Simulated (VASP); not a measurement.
# AlFe: electron bands by spin

AlFe (space group Pm3̄m, No. 221), a = 2.818 Å. An LDA calculation by VASP (8 × 8 × 8 k-points). The cell of 2 atoms carries a moment of 0.73 μB. Zero is the Fermi level, the same for both spins.

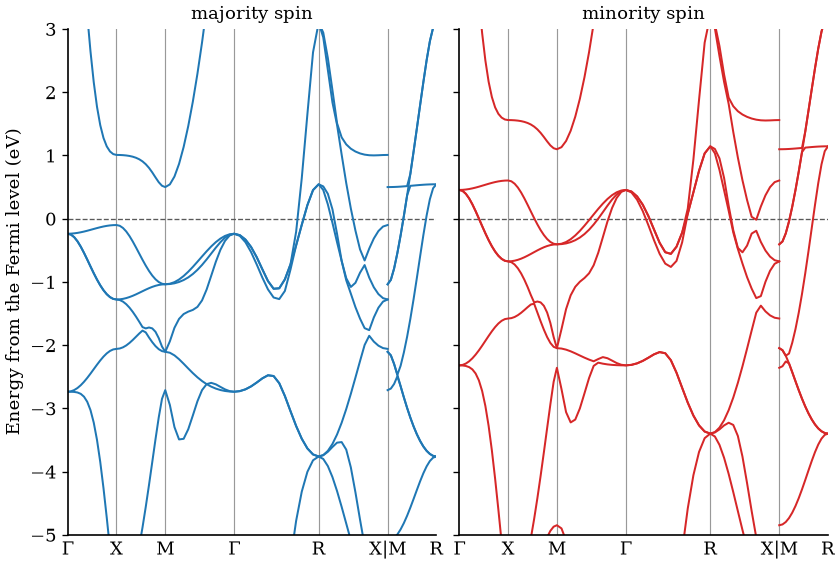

Three majority bands cross the Fermi level. Three minority bands cross the Fermi level. The bands are those of this one magnetic state; whether another order of the moments lies lower isn't tested here.

Measured cost: 14 s on 4 MPI ranks of AMD EPYC 7R43 (Zen 3), shared host (VASP, SCF and bands, LDA, spin-polarised, AlFe, 2 atoms, k-mesh 8×8×8, cutoff 400 eV).
